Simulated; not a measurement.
# ScSi2: single points about a listed cell

How do energy, forces, pressure and gap of ScSi2 change under further strains and shifts? Each case is one self-consistent run.

Method: DFT PBE, scalar-relativistic, plane waves, PAW.

3 further runs of the same task are left out: 2 that didn't finish, 1 set aside as unsound or not needed.

## Step 1: The system as given

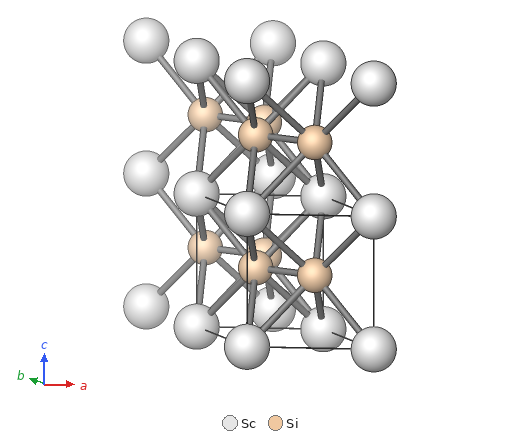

Start, viewed slightly off an axis; scandium white, silicon light orange. 1×2×2 cells are drawn. Atoms on the faces are drawn again on the opposite ones.

Structure file:

```xyz
3
Lattice="3.6600 0.0000 0.0000 -1.8300 3.1697 0.0000 0.0000 0.0000 3.8700" Properties=species:S:1:pos:R:3 pbc="T T T"
Sc    3.6600    0.0000    3.8700
Si    0.0000    2.1131    1.9350
Si    1.8300    1.0565    1.9350
```

The structure comes from the Crystallography Open Database.

## Step 2: A change within a subgroup

Against the listed cell: strain xx, yy, zz, yz, xz, xy = +3.2, -2.9, -2.7, +0.0, -0.7, +0.0 %; atoms moved by 0.15 Å root mean square, at most 0.19 Å.

Contents of input.yaml:

```yaml
crystal:
  lattice:
    - [3.7773748692, 0.0, -0.025583391]
    - [-1.8886874346, 3.0769078477, 0.0127916955]
    - [-0.0270513, 0.0, 3.767058]
  atoms:
    - { symbol: Sc, position: [0.0185644792, 0.0, -0.0449334141] }
    - { symbol: Si, position: [0.3102913291, 0.6391471375, 0.5224667071] }
    - { symbol: Si, position: [0.6711441917, 0.3608528625, 0.5224667071] }
basis:
  ecutwfc: 420
kpoints:
  mp_grid: { grid: [12, 12, 10] }
hamiltonian:
  xc: pbe
scf:
  occupations: { method: gaussian, width: 0.1 }
output:
  forces: true
  stress: true
  eigenvalues: true
  write_density: true
  write_potential: true
  elf: true
  volumetric_format: npy
```

Started as:

```sh
$ dft run input.yaml --threads 1 --pin off --max-ram 1331MiB --backend cpu --events-out ev --progress --plain --runs-dir out
```

Log (excerpt; [...] marks lines left out):

```text
Warning: RAYON_NUM_THREADS=1 ignored (pool sized by the plan → 1); use --threads N
[...]
Pseudopotentials: kind: paw
Pseudopotential: Sc, paw, valence charge 11, recommended cutoff 420 eV (normal), Sc.paw
Pseudopotential: Si, paw, valence charge 4, recommended cutoff 420 eV (normal), Si.paw
Functional definition: PBE
[...]
Crystal: 3 atoms, lattice volume = 43.781 Å³
Basis set: ecut = 420 eV, 843 PW (Γ), exchange–correlation on 54×50×54 points (8 copies of the dense FFT grid, shifted against one another)
Bands: 14, of which v1, the nominal top of the filled ones, is band 10 counted from 1 (9 counted from 0)
Symmetry: 2 space group operations
Space group: Cm (ITA 8), of the structure as read, at distance tolerance 3.5e-5 Å
k-points: 398 of 1440 (time reversal used)
[...]
SCF iter   1: F=—  HF=-3407.173912 eV  |F-HF|=—  |Δ(HF+E_count)|=         —  Δρ=3.37e-3  dr2=9.04e-3  ethr=1.77e-3  ⟨swp⟩=5.0  Hψ=32721  notcnv=0
[...]
SCF iter   7: F=-3407.172122 eV  HF=-3407.172122 eV  |F-HF|=1.12e-8  |Δ(HF+E_count)|=   3.11e-8  Δρ=4.20e-6  dr2=1.38e-8  ethr=5.26e-10  ⟨swp⟩=7.8  Hψ=29949  notcnv=0
[...]
SCF converged after 7 iterations
Free energy (F): -3407.172122 eV
[...]
E sigma→0 (E₀):  -3407.167522 eV
Entropy (-TS):   -0.009200 eV (-3.067 meV/atom)
Fermi energy:    12.938457 eV
[...]
--- Forces (eV/Å), atoms counted from 1 ---
  atom   1  Sc    -0.36516665    -0.00000000     2.83740632
  atom   2  Si     0.18258322     2.29915827    -1.41873215
  atom   3  Si     0.18258322    -2.29915827    -1.41873215
[...]
--- Stress (GPa, compression-positive) ---
       52.083300       0.000000      -1.585129
        0.000000      36.172096       0.000000
       -1.585129       0.000000       9.533281
  P = ⅓ Tr σ = 32.5962 GPa (325.962 kbar)
--- Band table (eV; the first three rows and the last of 398) ---
  k-point 0: bands = ["-36.3995", "-15.1387", "-15.0695", "-15.0605", "-0.9310", "8.6108", "9.3293", "9.9735", "11.3760", "13.0151", "13.5637", "13.9764", "15.3051", "15.4414"]
[...]
```

Wall time 62 s (1 thread of Arm Neoverse N1, shared host); peak memory 0.6 GiB.

The maps below are laid out on this run's own conventional cell (a, b, c = 3.777, 6.154, 3.767 Å).

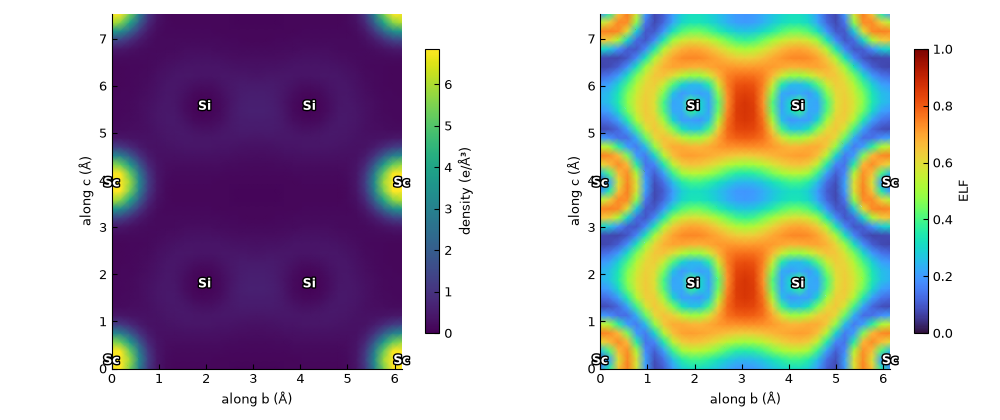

Density (left) and ELF (right) in a lattice plane of the grid's cell (edges 6.15 and 3.77 Å, at 0.009 of the third edge), which holds Sc and Si. Only atoms in the plane are labelled. Both are smooth fields of the valence electrons: close to the nuclei they are not physical.

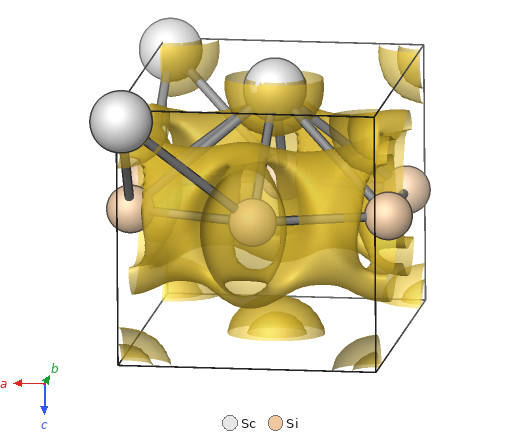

Surface of ELF = 0.68, drawn in one cell.

The highest ELF values outside the cores: 0.87 on the Si–Si line, 1.1 Å from Si; 0.74 beside Si, off the lines to its neighbours, 1.0 Å from Si.

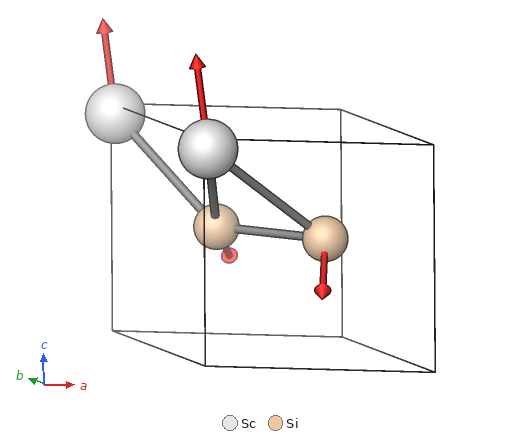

The distorted cell with the forces as red arrows; the longest stands for 2.86 eV/Å.

## Step 3: A distortion that keeps the symmetry

What differs from the listed cell: strain xx, yy, zz, yz, xz, xy = +0.3, +0.3, +3.3, +0.0, +0.0, +0.0 %.

Contents of input.yaml:

```yaml
crystal:
  lattice:
    - [3.6706127069, 0.0, 0.0]
    - [-1.8353063534, 3.1788438516, 0.0]
    - [0.0, 0.0, 3.997323]
  atoms:
    - { symbol: Sc, position: [0.0, 0.0, 0.0] }
    - { symbol: Si, position: [0.3333333333, 0.6666666667, 0.5] }
    - { symbol: Si, position: [0.6666666667, 0.3333333333, 0.5] }
basis:
  ecutwfc: 420
kpoints:
  mp_grid: { grid: [15, 15, 12] }
hamiltonian:
  xc: pbe
scf:
  occupations: { method: gaussian, width: 0.1 }
output:
  forces: true
  stress: true
  eigenvalues: true
```

Started as:

```sh
$ dft run input.yaml --threads 1 --pin off --max-ram 1331MiB --backend cpu --events-out ev --progress --plain --runs-dir out
```

Log (excerpt; [...] marks lines left out):

```text
Warning: RAYON_NUM_THREADS=1 ignored (pool sized by the plan → 1); use --threads N
[...]
[... 4 set-up lines as earlier in the session ...]
[...]
Crystal: 3 atoms, lattice volume = 46.642 Å³
Basis set: ecut = 420 eV, 901 PW (Γ), exchange–correlation on 50×50×54 points (8 copies of the dense FFT grid, shifted against one another)
Bands: 14, of which v1, the nominal top of the filled ones, is band 10 counted from 1 (9 counted from 0)
Symmetry: 24 space group operations
Space group: P6/mmm (ITA 191), of the structure as read, at distance tolerance 3.6e-5 Å
k-points: 189 of 2700
[...]
SCF iter   1: F=—  HF=-3407.731241 eV  |F-HF|=—  |Δ(HF+E_count)|=         —  Δρ=1.99e-3  dr2=2.05e-3  ethr=1.77e-3  ⟨swp⟩=5.1  Hψ=15226  notcnv=0
[...]
SCF iter   7: F=-3407.730721 eV  HF=-3407.730721 eV  |F-HF|=7.35e-9  |Δ(HF+E_count)|=   4.31e-8  Δρ=2.80e-6  dr2=8.57e-9  ethr=5.26e-10  ⟨swp⟩=4.9  Hψ=8763  notcnv=0
[...]
SCF converged after 7 iterations
Free energy (F): -3407.730721 eV
[...]
E sigma→0 (E₀):  -3407.726574 eV
Entropy (-TS):   -0.008295 eV (-2.765 meV/atom)
Fermi energy:    12.130773 eV
[...]
--- Forces (eV/Å), atoms counted from 1 ---
  atom   1  Sc    -0.00000000     0.00000000     0.00000000
  atom   2  Si    -0.00000000     0.00000000     0.00000000
  atom   3  Si     0.00000000    -0.00000000     0.00000000
[...]
--- Stress (GPa, compression-positive) ---
       32.795920      -0.000000       0.000000
       -0.000000      32.795920       0.000000
        0.000000       0.000000      -4.307816
  P = ⅓ Tr σ = 20.4280 GPa (204.280 kbar)
--- Band table (eV; the first three rows and the last of 189) ---
  k-point 0: bands = ["-37.6211", "-16.3057", "-16.2389", "-16.2389", "-1.5807", "8.3302", "8.8399", "8.8399", "10.0548", "13.2851", "13.2851", "13.4056", "13.7009", "13.7009"]
[...]
```

It took 12 s on 1 thread of Arm Neoverse N1, shared host; peak memory 0.45 GiB.

(Continued in part 2 of 2.)
